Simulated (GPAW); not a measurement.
## MoS2: sheet polarisability

Wanted: the sheet polarisability of MoS2, with cost.

Calculated with GPAW 26.7.0; PBE and many-body steps on it, plane waves.

The database entry behind the starting cell differs from later determinations by our own check (about 0.3 % long), so it need not match the best structure at ambient conditions.

### 1. Starting point

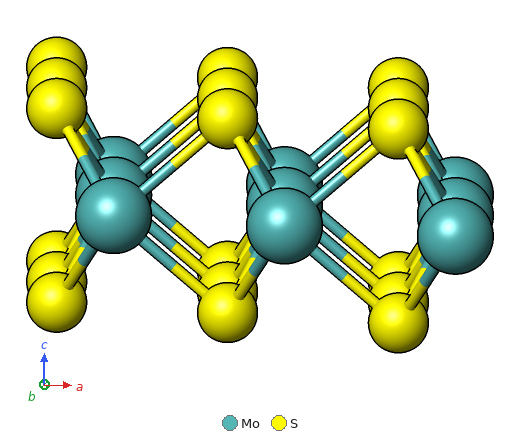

The cell as given, nearly edge on (molybdenum teal, sulfur yellow). 3×3×1 cells are drawn.

The cell holds 3 atoms: 1 Mo and 2 S. Cell: a = 3.169 Å, b = 3.169 Å, c = 14.100 Å, α = 90.0°, β = 90.0°, γ = 120.0°. It derives from MoS2. Vacuum lies along c.

As a file:

```cif
data_structure
_symmetry_space_group_name_H-M 'P 1'
_symmetry_Int_Tables_number 1
_cell_length_a 3.1690
_cell_length_b 3.1690
_cell_length_c 14.1000
_cell_angle_alpha 90.000
_cell_angle_beta 90.000
_cell_angle_gamma 120.000
_cell_volume 122.63
loop_
_atom_site_label
_atom_site_type_symbol
_atom_site_fract_x
_atom_site_fract_y
_atom_site_fract_z
_atom_site_occupancy
Mo1 Mo 0.66667 0.33333 0.50000 1
S2 S 0.33333 0.66667 0.38900 1
S3 S 0.33333 0.66667 0.61100 1
```

### 2. Empty states on the mesh, 18×18×1 mesh, 79 bands

This step: GPAW 26.7.0; DFT, PBE, plane waves, PAW.

The sums over transitions need many empty states on a uniform mesh; this step solves for them.

File run.py:

```python
import json
import numpy as np
from gpaw.mpi import world
from gpaw import GPAW

calc = GPAW('gs.gpw').fixed_density(kpts={'size': (18, 18, 1), 'gamma': True},
    nbands=92,
    convergence={'bands': 79},
    update_fermi_level=True,
    txt='nscf.txt')
calc.write('full.gpw', mode='all')
res = {}
kpts = calc.get_ibz_k_points()
res['kpts'] = kpts
res['eigenvalues'] = [calc.get_eigenvalues(kpt=k) for k in range(len(kpts))]
res['n_electrons'] = calc.get_number_of_electrons()

if world.rank == 0:
    with open('result.json', 'w') as f:
        json.dump(res, f, default=lambda x: x.tolist())
```

On the command line:

```
$ mpirun -n 4 gpaw python run.py
```

Numbers of over 12 decimals in the logs are rounded to 6 here.

The log of the run:

```text
Diagonalizing LCAO Hamiltonian
Converting LCAO to pw mode
convergence criteria:
- Maximum integral of absolute [eigenst]ate change: 4e-08 eV^2 / valence electron
maximum number of iterations: 100

SCF iterations
|iter     |     time |      energy | eigst |  dens |
|iter:   1|  |             | +3.80 |       |
|iter:   2|  |             | +2.57 |       |
|iter:   3|  |             | +1.47 |       |
[...]
|iter:  11|  |             | -6.72 |       |
|iter:  12|  |             | -7.29 |       |
|iter:  13|  |             | -7.82c|       |
SCF steps: 13
  __  _  _
 | _ |_)|_||  |
 |__||  | ||/\| - 26.7.0

Input parameters:
  mode=PW(ecut=450.000000),
  convergence={'bands': 79},
  gpts=array([16, 16, 70]),
  kpts=MonkhorstPack(size=(18, 18, 1), gamma=True),
  maxiter=100,
  nbands=92,
  occupations=Occupations(name='fermi-dirac', width=0.001, fixmagmom=False),
  parallel={},
  xc=XC(name='PBE')
# Writing to full.gpw (mode='all')
  [... matrices ...]

timing:  # [seconds]
  Total: 0.132  # ━━━━━━━━━━━━━━━━━━━━━━━━━━━━━━━━━━━━━━━━━━━━━━━━━━━━━━━━━━━
```

Elapsed: 77 s, on 4 MPI ranks of Arm Neoverse N1, shared host; peak memory 0.91 GiB; 5.1 min of CPU time.

This step gave:

```
gap                                                           : 1.709 eV
k of the valence top                                          : 0.3333, 0.3333, 0
k of the conduction bottom                                    : 0.3333, 0.3333, 0
least direct gap                                              : 1.709 eV
k points computed                                             : 37
lowest point of the top converged band, above the valence top : 34.44 eV
```

On this mesh the gap is 1.709 eV.

### 3. RPA response

The response function is computed on a frequency grid, with local fields up to the given cutoff.

This step: linear response, RPA, on PBE, plane waves, PAW.

File run.py:

```python
import json
import numpy as np
from gpaw.mpi import world
from gpaw.response.df import DielectricFunction

df = DielectricFunction('full.gpw',
    ecut=50,
    nbands=79,
    eta=0.2,
    frequencies={'type': 'nonlinear', 'domega0': 0.05, 'omega2': 10.0},
    intraband=False,
    truncation='2D',
    txt='df.txt')
res = {'optical': {}, 'eels': []}
for d in 'x':
    y0, y = df.get_polarizability(direction=d, xc='RPA', filename=None)
    res['optical'][d] = [y0.real, y0.imag, y.real, y.imag]
res['w'] = df.get_frequencies()
for q_c in [[0.0555555556, 0, 0], [0.2222222222, 0, 0], [0.5, 0, 0], [0.7777777778, 0, 0], [1.2222222222, 0, 0]]:
    res['eels'].append(df.get_eels_spectrum(q_c=q_c, xc='RPA', filename=None))

if world.rank == 0:
    with open('result.json', 'w') as f:
        json.dump(res, f, default=lambda x: x.tolist())
```

On the command line:

```
$ mpirun -n 4 gpaw python run.py
```

The log of the run:

```text
Using integrator: PointIntegrator
NonLinearFrequencyDescriptor(from 0.000 to 100.075 eV, 390 points)
Nonperiodic BCs:  [False False  True]
Using integrator: PointIntegrator
NonLinearFrequencyDescriptor(from 0.000 to 100.075 eV, 390 points)
Nonperiodic BCs:  [False False  True]

Calculating chi0 body with:
    Ground state adapter containing:
    Number of spins: 1
    Number of kpoints: 324
    Number of irreducible kpoints: 37
    Number of completely occupied states: 13
    Number of partially occupied states: 13
    Occupied states memory: 3.5546875 M / cpu

    Linear response parametrization:
    q_c: [0.0, 0.0, 0.0]
    Number of frequency points: 390
    Planewave cutoff: 50.0
    Number of bands: 79
    Number of planewaves: 95
    Broadening (eta): 0.2
    comm.size: 4
    kncomm.size: 4
    blockcomm.size: 1

    Memory estimate of potentially large arrays:
        chi0_wGG: 53.707123 M / cpu
Integrating chi0 body.

Symmetries of q_c:
    Direct symmetries (Uq -> q): 12
    Indirect symmetries (TUq -> q): 12
In total 24 allowed symmetries.

  [... matrices ...]
37 groups of equivalent kpoints. 88.580247% reduction.

Integral kind: spectral function

Calculating chi0 optical extensions with:
    Ground state adapter containing:
    Number of spins: 1
    Number of kpoints: 324
    Number of irreducible kpoints: 37
    Number of completely occupied states: 13
    Number of partially occupied states: 13
    Occupied states memory: 3.5546875 M / cpu

    Linear response parametrization:
    Number of frequency points: 390
    Planewave cutoff: 50.0
    Number of bands: 79
    Number of planewaves: 95
    Broadening (eta): 0.2
Integrating chi0 head and wings.

Symmetries of q_c:
    Direct symmetries (Uq -> q): 12
    Indirect symmetries (TUq -> q): 12
In total 24 allowed symmetries.

  [... matrices ...]
37 groups of equivalent kpoints. 88.580247% reduction.

Integral kind: spectral function wings

Calculating chi0 body with:
    Ground state adapter containing:
    Number of spins: 1
    Number of kpoints: 324
    Number of irreducible kpoints: 37
    Number of completely occupied states: 13
    Number of partially occupied states: 13
    Occupied states memory: 3.5546875 M / cpu

    Linear response parametrization:
    q_c: [0.0555555556, 0.0, 0.0]
    Number of frequency points: 390
    Planewave cutoff: 50.0
    Number of bands: 79
    Number of planewaves: 95
    Broadening (eta): 0.2
    comm.size: 4
    kncomm.size: 4
    blockcomm.size: 1

    Memory estimate of potentially large arrays:
        chi0_wGG: 53.707123 M / cpu
Integrating chi0 body.

Symmetries of q_c:
    Direct symmetries (Uq -> q): 4
    Indirect symmetries (TUq -> q): 0
In total 4 allowed symmetries.

  [... matrices ...]
171 groups of equivalent kpoints. 47.222222% reduction.

Integral kind: spectral function

[... 4 further calls ...]
```

Run time: 93 s. Hardware: 4 MPI ranks; peak memory 1.6 GiB.

Numbers from this step:

* static polarisability of the sheet (Å): 6.107
* the same without local fields: 6.503

The static value is 6.11.

The Im polarisability of the sheet has structure finer than the step of the table below, so its rows give means over 2.5 eV, whole bins alone (the curve runs from 0 to 39.8 eV). Peaks (eV: height): xx, no local fields 2.80: 11.4, 10.80: 2.72; xx, local fields 3.00: 11.0.

RPA, broadening 0.2 eV. Table of Im polarisability of the sheet by photon energy; means over each step:

```
photon energy (eV)  xx, no local fields (Å)  xx, local fields (Å)
               2.5                     5.77                  5.55
               5.0                     5.19                  4.89
               7.5                     1.92                  1.89
              10.0                     2.02                  1.65
              12.5                     1.59                  1.30
              15.0                    0.853                 0.728
              17.5                    0.369                 0.474
              20.0                    0.156                 0.316
              22.5                   0.0961                 0.213
              25.0                   0.0625                 0.117
              27.5                   0.0468                0.0707
              30.0                   0.0384                0.0449
              32.5                   0.0367                0.0339
              35.0                   0.0493                0.0287
              37.5                    0.427                0.0518
```

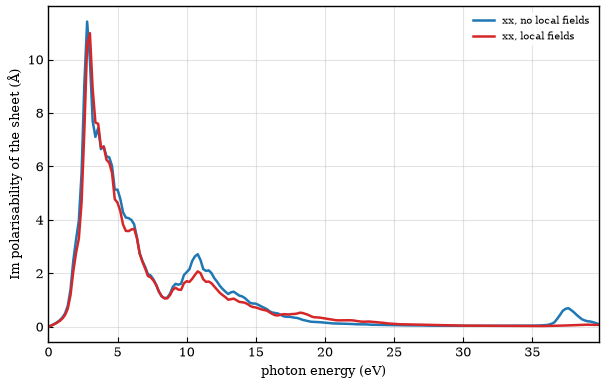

Im polarisability of the sheet, plotted against photon energy.

### 4. RPA response, local-field cutoff (18×18×1 mesh, 79 bands, screening to 5 eV, broadening 0.2 eV)

Changes to run.py since step 3:

```diff
@@ -6,3 +6,3 @@
 df = DielectricFunction('full.gpw',
-    ecut=50,
+    ecut=5,
     nbands=79,
@@ -18,3 +18,3 @@
 res['w'] = df.get_frequencies()
-for q_c in [[0.0555555556, 0, 0], [0.2222222222, 0, 0], [0.5, 0, 0], [0.7777777778, 0, 0], [1.2222222222, 0, 0]]:
+for q_c in [[0.5, 0, 0]]:
     res['eels'].append(df.get_eels_spectrum(q_c=q_c, xc='RPA', filename=None))
```

On the command line:

```
$ mpirun -n 4 gpaw python run.py
```

The log of the run:

```text
Using integrator: PointIntegrator
NonLinearFrequencyDescriptor(from 0.000 to 100.075 eV, 390 points)
Nonperiodic BCs:  [False False  True]
Using integrator: PointIntegrator
NonLinearFrequencyDescriptor(from 0.000 to 100.075 eV, 390 points)
Nonperiodic BCs:  [False False  True]

Calculating chi0 body with:
    Ground state adapter containing:
    Number of spins: 1
    Number of kpoints: 324
    Number of irreducible kpoints: 37
    Number of completely occupied states: 13
    Number of partially occupied states: 13
    Occupied states memory: 3.5546875 M / cpu

    Linear response parametrization:
    q_c: [0.0, 0.0, 0.0]
    Number of frequency points: 390
    Planewave cutoff: 5.0
    Number of bands: 79
    Number of planewaves: 5
    Broadening (eta): 0.2
    comm.size: 4
    kncomm.size: 4
    blockcomm.size: 1

    Memory estimate of potentially large arrays:
        chi0_wGG: 0.148773 M / cpu
Integrating chi0 body.

Symmetries of q_c:
    Direct symmetries (Uq -> q): 12
    Indirect symmetries (TUq -> q): 12
In total 24 allowed symmetries.

  [... matrices ...]
37 groups of equivalent kpoints. 88.580247% reduction.

Integral kind: spectral function

Calculating chi0 optical extensions with:
    Ground state adapter containing:
    Number of spins: 1
    Number of kpoints: 324
    Number of irreducible kpoints: 37
    Number of completely occupied states: 13
    Number of partially occupied states: 13
    Occupied states memory: 3.5546875 M / cpu

    Linear response parametrization:
    Number of frequency points: 390
    Planewave cutoff: 5.0
    Number of bands: 79
    Number of planewaves: 5
    Broadening (eta): 0.2
Integrating chi0 head and wings.

Symmetries of q_c:
    Direct symmetries (Uq -> q): 12
    Indirect symmetries (TUq -> q): 12
In total 24 allowed symmetries.

  [... matrices ...]
37 groups of equivalent kpoints. 88.580247% reduction.

Integral kind: spectral function wings

Calculating chi0 body with:
    Ground state adapter containing:
    Number of spins: 1
    Number of kpoints: 324
    Number of irreducible kpoints: 37
    Number of completely occupied states: 13
    Number of partially occupied states: 13
    Occupied states memory: 3.5546875 M / cpu

    Linear response parametrization:
    q_c: [0.5, 0.0, 0.0]
    Number of frequency points: 390
    Planewave cutoff: 5.0
    Number of bands: 79
    Number of planewaves: 2
    Broadening (eta): 0.2
    comm.size: 4
    kncomm.size: 4
    blockcomm.size: 1

    Memory estimate of potentially large arrays:
        chi0_wGG: 0.023804 M / cpu
Integrating chi0 body.

Symmetries of q_c:
    Direct symmetries (Uq -> q): 4
    Indirect symmetries (TUq -> q): 4
In total 8 allowed symmetries.

  [... matrices ...]
91 groups of equivalent kpoints. 71.913580% reduction.

Integral kind: spectral function
```

It took 21 s on 4 MPI ranks; peak memory 1.1 GiB.

This step gave:

| Item | Value |
| --- | --- |
| static polarisability of the sheet (Å) | 6.503 |
| the same without local fields | 6.503 |

The static value is 6.50.

### 5. RPA response, fewer bands (18×18×1 mesh, 18 bands, screening to 50 eV, broadening 0.2 eV)

Changes to run.py since step 4:

```diff
@@ -6,4 +6,4 @@
 df = DielectricFunction('full.gpw',
-    ecut=5,
-    nbands=79,
+    ecut=50,
+    nbands=18,
     eta=0.2,
@@ -18,3 +18,3 @@
 res['w'] = df.get_frequencies()
-for q_c in [[0.5, 0, 0]]:
+for q_c in []:
     res['eels'].append(df.get_eels_spectrum(q_c=q_c, xc='RPA', filename=None))
```

On the command line:

```
$ mpirun -n 4 gpaw python run.py
```

The log of the run:

```text
Using integrator: PointIntegrator
NonLinearFrequencyDescriptor(from 0.000 to 69.230 eV, 359 points)
Nonperiodic BCs:  [False False  True]
Using integrator: PointIntegrator
NonLinearFrequencyDescriptor(from 0.000 to 69.230 eV, 359 points)
Nonperiodic BCs:  [False False  True]

Calculating chi0 body with:
    Ground state adapter containing:
    Number of spins: 1
    Number of kpoints: 324
    Number of irreducible kpoints: 37
    Number of completely occupied states: 13
    Number of partially occupied states: 13
    Occupied states memory: 3.5546875 M / cpu

    Linear response parametrization:
    q_c: [0.0, 0.0, 0.0]
    Number of frequency points: 359
    Planewave cutoff: 50.0
    Number of bands: 18
    Number of planewaves: 95
    Broadening (eta): 0.2
    comm.size: 4
    kncomm.size: 4
    blockcomm.size: 1

    Memory estimate of potentially large arrays:
        chi0_wGG: 49.438095 M / cpu
Integrating chi0 body.

Symmetries of q_c:
    Direct symmetries (Uq -> q): 12
    Indirect symmetries (TUq -> q): 12
In total 24 allowed symmetries.

  [... matrices ...]
37 groups of equivalent kpoints. 88.580247% reduction.

Integral kind: spectral function

Calculating chi0 optical extensions with:
    Ground state adapter containing:
    Number of spins: 1
    Number of kpoints: 324
    Number of irreducible kpoints: 37
    Number of completely occupied states: 13
    Number of partially occupied states: 13
    Occupied states memory: 3.5546875 M / cpu

    Linear response parametrization:
    Number of frequency points: 359
    Planewave cutoff: 50.0
    Number of bands: 18
    Number of planewaves: 95
    Broadening (eta): 0.2
Integrating chi0 head and wings.

Symmetries of q_c:
    Direct symmetries (Uq -> q): 12
    Indirect symmetries (TUq -> q): 12
In total 24 allowed symmetries.

  [... matrices ...]
37 groups of equivalent kpoints. 88.580247% reduction.

Integral kind: spectral function wings
```

Run time: 8 s. Hardware: 4 MPI ranks; peak memory 1.3 GiB; 32 s of CPU time.

This step gave:

```yaml
static_polarisability_of_the_sheet_a: 5.553
the_same_without_local_fields: 5.864
```

### 6. RPA response, scissors (18×18×1 mesh, 79 bands, screening to 50 eV, broadening 0.2 eV)

Changes to run.py since step 5:

```diff
@@ -7,3 +7,3 @@
     ecut=50,
-    nbands=18,
+    nbands=79,
     eta=0.2,
@@ -12,2 +12,3 @@
     truncation='2D',
+    eshift=1.5,
     txt='df.txt')
```

On the command line:

```
$ mpirun -n 4 gpaw python run.py
```

The log of the run:

```text
Using integrator: PointIntegrator
NonLinearFrequencyDescriptor(from 0.000 to 100.075 eV, 390 points)
Nonperiodic BCs:  [False False  True]
Using integrator: PointIntegrator
NonLinearFrequencyDescriptor(from 0.000 to 100.075 eV, 390 points)
Nonperiodic BCs:  [False False  True]

Calculating chi0 body with:
    Ground state adapter containing:
    Number of spins: 1
    Number of kpoints: 324
    Number of irreducible kpoints: 37
    Number of completely occupied states: 13
    Number of partially occupied states: 13
    Occupied states memory: 3.5546875 M / cpu

[...]
Number of spins: 1
    Number of kpoints: 324
    Number of irreducible kpoints: 37
    Number of completely occupied states: 13
    Number of partially occupied states: 13
    Occupied states memory: 3.5546875 M / cpu

    Linear response parametrization:
    Number of frequency points: 390
    Planewave cutoff: 50.0
    Number of bands: 79
    Number of planewaves: 95
    Broadening (eta): 0.2
Integrating chi0 head and wings.

Symmetries of q_c:
    Direct symmetries (Uq -> q): 12
    Indirect symmetries (TUq -> q): 12
In total 24 allowed symmetries.

  [... matrices ...]
37 groups of equivalent kpoints. 88.580247% reduction.

Integral kind: spectral function wings
```

The job ended after 15 s (4 MPI ranks; peak memory 1.5 GiB; 61 s of CPU time).

Numbers from this step:

* static polarisability of the sheet (Å): 4.415
* the same without local fields: 4.656

The static value is 4.41.

The Im polarisability of the sheet has structure finer than the step of the table below, so its rows give means over 2 eV, whole bins alone (the curve runs from 0 to 39.8 eV). Peaks (eV: height): xx, no local fields 4.4: 11.1, 12.2: 2.69; xx, local fields 4.4: 11.3.

RPA, broadening 0.2 eV. Im polarisability of the sheet against photon energy; means over each step:

| photon energy (eV) | xx, no local fields (Å) | xx, local fields (Å) |
| --- | --- | --- |
| 2 | 0.313 | 0.281 |
| 4 | 6.25 | 6.02 |
| 6 | 5.90 | 5.71 |
| 8 | 3.08 | 2.91 |
| 10 | 1.39 | 1.34 |
| 12 | 2.24 | 1.78 |
| 14 | 1.57 | 1.30 |
| 16 | 0.985 | 0.826 |
| 18 | 0.512 | 0.505 |
| 20 | 0.260 | 0.463 |
| 22 | 0.140 | 0.289 |
| 24 | 0.0964 | 0.220 |
| 26 | 0.0675 | 0.139 |
| 28 | 0.0522 | 0.0859 |
| 30 | 0.0434 | 0.0609 |
| 32 | 0.0371 | 0.0435 |
| 34 | 0.0366 | 0.0351 |
| 36 | 0.0432 | 0.0293 |
| 38 | 0.256 | 0.0373 |

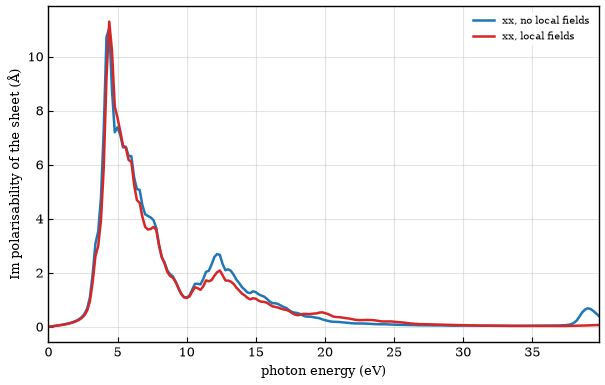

Im polarisability of the sheet, plotted against photon energy.

### 7. RPA response, unknown integration mode (18×18×1 mesh, 79 bands, screening to 30 eV, broadening 0.2 eV)

Changes to run.py since step 6:

```diff
@@ -6,3 +6,3 @@
 df = DielectricFunction('full.gpw',
-    ecut=50,
+    ecut=30,
     nbands=79,
@@ -12,3 +12,3 @@
     truncation='2D',
-    eshift=1.5,
+    integrationmode='gaussian',
     txt='df.txt')
```

On the command line:

```
$ mpirun -n 4 gpaw python run.py
```

The log of the run:

```text

--- the script ended with ---
ValueError: Integration mode "gaussian" not implemented.
```

The job ended after 13 s (4 MPI ranks; peak memory 0.61 GiB).

The run stopped with an error after 13 s.

The program's words: ValueError: Integration mode "gaussian" not implemented.

The fault put into this input: unknown integration mode.

### 8. The runs together

Times are wall times on 4 MPI ranks of Arm Neoverse N1, shared host, good to a factor of about two.

The polarisability of a sheet is α = (ε − 1) L / 4π, with L the height of the cell, and does not depend on L.

```csv
run,static polarisability (Å),without local fields,time
RPA response,6.11,6.50,93 s
"RPA response, local-field cutoff (18×18×1 mesh, 79 bands, screening to 5 eV, broadening 0.2 eV)",6.50,6.50,21 s
"RPA response, fewer bands (18×18×1 mesh, 18 bands, screening to 50 eV, broadening 0.2 eV)",5.55,5.86,8 s
"RPA response, scissors (18×18×1 mesh, 79 bands, screening to 50 eV, broadening 0.2 eV)",4.41,4.66,15 s
```

### 9. Summary of results

| Quantity | Value |
| --- | --- |
| RPA response | static polarisability (Å) 6.11 |
| RPA response, local-field cutoff (18×18×1 mesh, 79 bands, screening to 5 eV, broadening 0.2 eV) | static polarisability (Å) 6.50 |
| RPA response, fewer bands (18×18×1 mesh, 18 bands, screening to 50 eV, broadening 0.2 eV) | static polarisability (Å) 5.55 |
| RPA response, scissors (18×18×1 mesh, 79 bands, screening to 50 eV, broadening 0.2 eV) | static polarisability (Å) 4.41 |

In words: In the optical limit the electronic static polarisability (Å) is 6.11, against 6.50 without local fields. RPA response, local-field cutoff (18×18×1 mesh, 79 bands, screening to 5 eV, broadening 0.2 eV): static polarisability (Å) = 6.50. RPA response, fewer bands (18×18×1 mesh, 18 bands, screening to 50 eV, broadening 0.2 eV): static polarisability (Å) = 5.55. RPA response, scissors (18×18×1 mesh, 79 bands, screening to 50 eV, broadening 0.2 eV): static polarisability (Å) = 4.41. ε(0) converges slowly with a Γ-centred mesh, and this one is not shown settled. Unless a shift is named, the levels are those of the density functional, and only a kernel with a long-range part can bind an exciton.

[Paths, hosts, dates, memory and timing lines, banners, echoed tables and standing remarks are left out of the program output.]

[Logs are printed without paths, hosts, clocks, repeated set-up lines and the standing remarks that a program may print on its own settings, such as how far it seeks lower states.]

[Runs of the session that timed out or met a known fault of the program may be left out.]

[Hosts, paths, dates, database ids (printed as entryN), source tags and the programs' standing remarks are cut or masked in the printed files.]
